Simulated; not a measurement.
# C (Fd-3m): Ag_C, q = −1, part 2 of 2

One charge state (−1) of a substitutional impurity in C (Fd-3m), run in a cell of 128 host atoms with 1 C taken out and 1 Ag put in.

Plane-wave PAW DFT, PBEsol; relaxation and single points of a defect supercell at fixed charge in a uniform background.

So far: Set-up; Relaxation, PBEsol.

## 3. Single point

Level of this step: plane-wave PAW DFT, PBEsol; single point of a charged defect supercell on the structure relaxed with PBEsol; PAW set soft_1.

The relaxed structure is kept and the sampling changed to a 2×2×2 shifted mesh. This run also reports how far each state near the gap is spread.

The sampling is now a 2×2×2 shifted mesh.

qm1.point/input.yaml

```yaml
crystal:
  checkpoint: "../qm1.relax_smeared.run"
  host: checkpoint
total_charge: -1
basis:
  ecutwfc: 420
  xc_grid: 2
hamiltonian:
  xc: pbesol
  pseudopotentials: { kind: paw, paw: { folder: soft_1 }, xc_functional: pbe }
kpoints:
  mp_grid: { grid: [2, 2, 2], shift: [0.5, 0.5, 0.5] }
scf:
  occupations: { method: fermi_dirac, width: 0.01 }
  max_iter: 80
output:
  forces: true
  eigenvalues: true
  charged_corrections:
    epsilon: 5.87
    static_epsilon: 5.87
    defect_position: [0.5, 0.5, 0.5]
  eigenstates: { localisation: true }
  populations: true
  band_densities: [{ bands: [v1, v1] }, { bands: [c1, c1] }]
  write_density: true
  write_potential: true
  volumetric_format: npy
  elf: true
checkpoint:
  read: "../qm1.relax_smeared.run"
  write: "../qm1.point.run"
  compress: false
  write_wavefunctions: false
  write_every: 100000
```

Run with:

```console
> dft run input.yaml --threads 4 --pin off --max-ram 7536MiB --backend cpu --events-out ev --progress --plain --runs-dir out
```

Numbers of over 12 decimals in the logs are rounded to 6 here.

Output:

```text
[...]
crystal.checkpoint: the structure is that of <dir>, a `relax` run, at its step 9: its result, under pbesol at a charge of -1 e; 128 atoms read, 0 with a starting moment; crystal.structure_sha256 for this input is
[...]
Crystal: 128 atoms, lattice volume = 718.100 Å³
Basis set: ecut = 420 eV, 14163 PW (Γ), exchange–correlation on 144×144×144 points (8 copies of the dense FFT grid, shifted against one another)
Bands: 392, of which v1, the nominal top of the filled ones, is band 264 counted from 1 (263 counted from 0)
Symmetry: 1 space group operations
[...]
k-points: 4 of 8 (time reversal used)
[...]
Stability of the state it starts from, as read at its close in the unpolarized treatment: not read negative (Ritz values of 1 − χ₀K, real part plus size of imaginary part, from 1.3 to 2.8, by its mixing steps under no symmetry)
[...]
iter 1 solved again at ethr=6.70e-5 eV; its pass at ethr=3.10e-3 eV (dr2=3.54e-1 eV) is discarded
[...]
SCF iter   8: F=-38818.512790 eV  HF=-38818.512790 eV  |F-HF|=2.91e-8  |Δ(HF+E_count)|=   4.73e-8  Δρ=2.32e-6  dr2=3.48e-8  ethr=1.89e-11  ⟨swp⟩=15.0  Hψ=10300  notcnv=0
SCF 1 converged in 8 iterations: F = -38818.512790 eV  dr2 = 3.48e-8
[...]
SCF converged after 8 iterations
Free energy (F): -38818.512790 eV
[...]
Internal energy: -38818.507316 eV  (E = F + TS)
E sigma→0 (E₀):  -38818.510053 eV
Entropy (-TS):   -0.005475 eV (-0.043 meV/atom)
Fermi energy:    16.351622 eV
[...]
--- Forces (eV/Å), atoms counted from 1 ---
  atom   1  C      0.03344263     0.03599187     0.03587259
  atom   2  C     -0.01100957    -0.04762754    -0.04793825
  [... 51 atoms left out ...]
  atom  54  C      0.34395544     0.13483988     0.13103874
  atom  55  C      0.08176835    -0.15179968     0.03756363
  [... 5 atoms left out ...]
  atom  61  C      0.08197178     0.03755007    -0.15012260
  [... 16 atoms left out ...]
  atom  78  C     -0.07083041     0.01141729     0.28486241
  [... 4 atoms left out ...]
  atom  83  C      0.01807387    -0.00467391    -0.00775112
  atom  84  C     -0.07738989     0.28146391     0.01458629
  atom  85  Ag    -0.06581742    -0.08795906    -0.08563089
  atom  86  C     -0.03980291    -0.10336673    -0.10564155
  [... 22 atoms left out ...]
  atom 109  C     -0.01405719     0.03097037    -0.10225625
  [... 5 atoms left out ...]
  atom 115  C     -0.01343566    -0.10270086     0.03078361
  [... 13 atoms left out ...]
  max |Σ_I F_I| component: 5.55e-5 eV/Å
--- Charged-cell corrections in eV (Makov–Payne, q = -1.000 e, ε = 5.870) ---
[...]
E_corr1          = +0.395605  (monopole, q²α_M/2εL)
[...]
--- Band table (eV) ---
[...]
[... further k-points left out ...]
--- Löwdin populations: 128 sites ---
  site symbol       q [e]
     0      C      3.9924
     1      C      3.9928
  [... 51 atoms left out ...]
    53      C      4.2797
    54      C      4.0020
  [... 5 atoms left out ...]
    60      C      4.0020
  [... 16 atoms left out ...]
    77      C      4.2912
  [... 4 atoms left out ...]
    82      C      3.9974
    83      C      4.2909
    84     Ag     17.8541
    85      C      4.3121
  [... 22 atoms left out ...]
   108      C      4.0005
  [... 5 atoms left out ...]
   114      C      4.0005
  [... 13 atoms left out ...]
  spilling = 0.003559 (of n_electrons = 528.000000)
--- Band densities, each state counted as filled ---
  window                                       electrons  max residual (eV)  cut levels
  bands: [v1, v1]                               2.000000             2.5e-9           0
  bands: [c1, c1]                               2.000000             3.2e-4           0
```

Wall time 2.4 min (4 threads of Arm Neoverse V1, shared host); peak memory 4.9 GiB; 9.1 min of CPU time.

The column dr2 measures how far the density is from self-consistency, as an energy; F and HF (Harris–Foulkes) agree once it is small.

Under PBEsol at a 2×2×2 shifted mesh the largest force component on this structure is 0.34 eV/Å, so it isn't at rest in these settings.

From eigenstates.tsv, first k-point; energies on the run's zero. The participation number counts the atoms that a state is spread over, of 128; bands count from 0.

| spin | band | energy (eV) | occupation | participation | largest share on | share |
| --- | --- | --- | --- | --- | --- | --- |
| both | 258 | 12.582 | 2.00 | 32.2 | Ag85 | 0.09 |
| both | 259 | 12.991 | 2.00 | 124.6 | Ag85 | 0.01 |
| both | 260 | 13.442 | 2.00 | 121.1 | C76 | 0.01 |
| both | 261 | 13.462 | 2.00 | 120.6 | C110 | 0.01 |
| both | 262 | 16.107 | 2.00 | 8.2 | C86 | 0.26 |
| both | 263 | 16.340 | 1.53 | 8.6 | C78 | 0.19 |
| both | 264 | 16.622 | 0.00 | 11.2 | Ag85 | 0.19 |
| both | 265 | 18.313 | 0.00 | 116.3 | C53 | 0.01 |
| both | 266 | 18.368 | 0.00 | 114.2 | C76 | 0.01 |
| both | 267 | 18.400 | 0.00 | 115.1 | C43 | 0.02 |
| both | 268 | 18.431 | 0.00 | 112.4 | C119 | 0.02 |

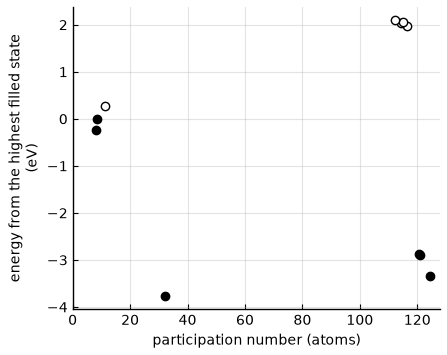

States next to the filling edge at the first k-point: energy against spread. Filled marks are occupied, open marks empty.

Valence electrons by atom (Löwdin), nearest atoms first, with the excess over far atoms of the same element, which can also hold differences between inequivalent host sites (the log counts sites from 0):

| atom | distance from the centre (Å) | electrons | excess |
| --- | --- | --- | --- |
| Ag85 | 0.02 | 17.854 | - |
| C84 | 1.87 | 4.291 | 0.298 |
| C54 | 1.88 | 4.280 | 0.287 |
| C78 | 1.88 | 4.291 | 0.298 |
| C86 | 1.90 | 4.312 | 0.319 |
| C115 | 2.54 | 4.001 | 0.008 |
| C109 | 2.54 | 4.001 | 0.008 |
| C61 | 2.54 | 4.002 | 0.009 |

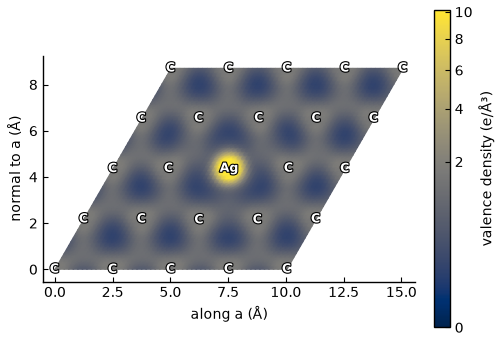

Valence density in the ac plane at fractional y = 0.500, through the centre, with atoms of C and Ag within 0.45 Å of it. It is the smooth field of the valence electrons, not physical close to the nuclei. The colour scale is stretched toward low values.

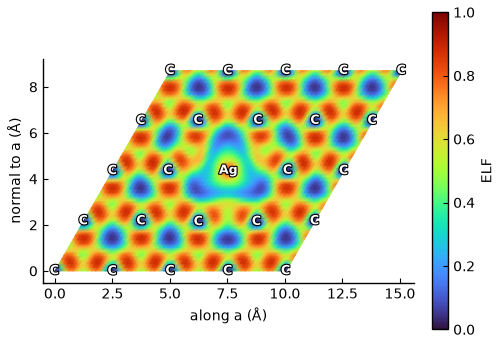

ELF in the ac plane at fractional y = 0.500, through the centre, with atoms of C and Ag within 0.45 Å of it. It is the smooth field of the valence electrons, not physical close to the nuclei.

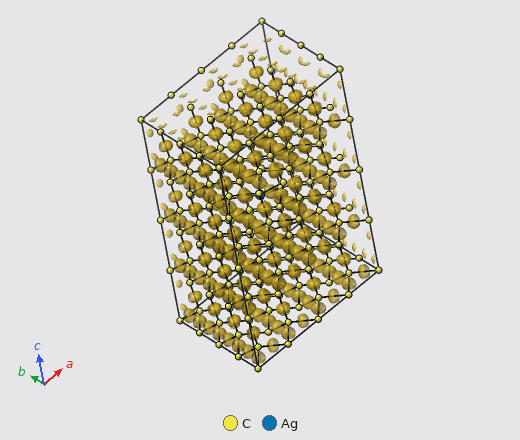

Surface of ELF = 0.85. Bonds to atoms that aren't drawn are left out.

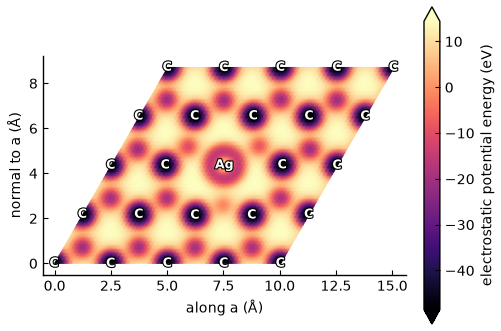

Electrostatic potential energy in the ac plane at fractional y = 0.500, through the centre, with atoms of C and Ag within 0.45 Å of it. With pseudopotentials it is smooth inside the atoms' cores, unlike the true potential.

From the caveats of place-levels on the PBEsol run of this state at a 2×2×2 shifted mesh, each cut to its opening words:

- charge −1: its alignment with the host at atomic sites is doubtful: the mean over the far sites moves by +0.0647 eV from their farther parts to their nearer, more than [...]

## 4. Outcome

| Property | Result |
| --- | --- |
| charge | −1 |
| total moment | none, the run has no spin polarisation |
| energy over the lowest state of this charge, uncorrected | 0.05 eV |
| energy gained in the first finished relaxation of this state as set up | 23.53 eV, from the randomly displaced start |
| largest displacement from the ideal sites | 0.37 Å |
| neighbours of Ag85 | C 1.88, C 1.88, C 1.89, C 1.89, C 2.53, C 2.53, C 2.54, C 2.54, C 2.54, C 2.54, C 2.57, C 2.57, C 2.59 Å |
| correction by place-levels, image charge and alignment (PBEsol) | 0.01 eV |
| move of Ag85 off its site | 0.02 Å |
| states at the filling edge | filled in part |

At charge −1 the cell relaxes by 23.53 eV from its start (a figure that depends in part on that start) in its first finished relaxation; after the last one (PBEsol) atoms stand up to 0.37 Å from the ideal sites. place-levels (PBEsol) holds charge −1 at 2 μB (lowest) and 0 μB (0.05 eV over the lowest), and puts (0/−1) at 2.55 eV above the valence top, with a gap of 4.02 eV. Another run of this charge, with another spin or start, lies 0.05 eV lower under PBEsol at a 2×2×2 shifted mesh, a margin that sampling or further relaxation can turn. The energy fell by 23.531 eV from the randomly displaced start; against the sites as typed, C86 ends farthest off, by 0.37 Å, once the mean shift is taken out. Under PBEsol at a 2×2×2 shifted mesh, some levels at the filling edge are filled in part, under a smearing of 0.01 eV. Fixed occupations did not converge here, and a width of 0.01 eV did. What this leaves open: PBEsol makes the gap too small and tends to spread out bound carriers; spin–orbit coupling, which can matter with heavy atoms, is left out; force components of up to 0.34 eV/Å remain in a run at the final settings.

[Logs are printed without paths, hosts, clocks, repeated set-up lines and the standing remarks that a program may print on its own settings, such as how far it seeks lower states.]

[Hosts, paths, dates, database ids (printed as entryN), source tags and the programs' standing remarks are cut or masked in the printed files.]

[A defect's name tells the site on which it was built; relaxed atoms can leave that site.]

[For some hosts the program warned that the k-mesh of the response run may be too coarse for force constants and the static dielectric constant; such warnings are not shown here.]
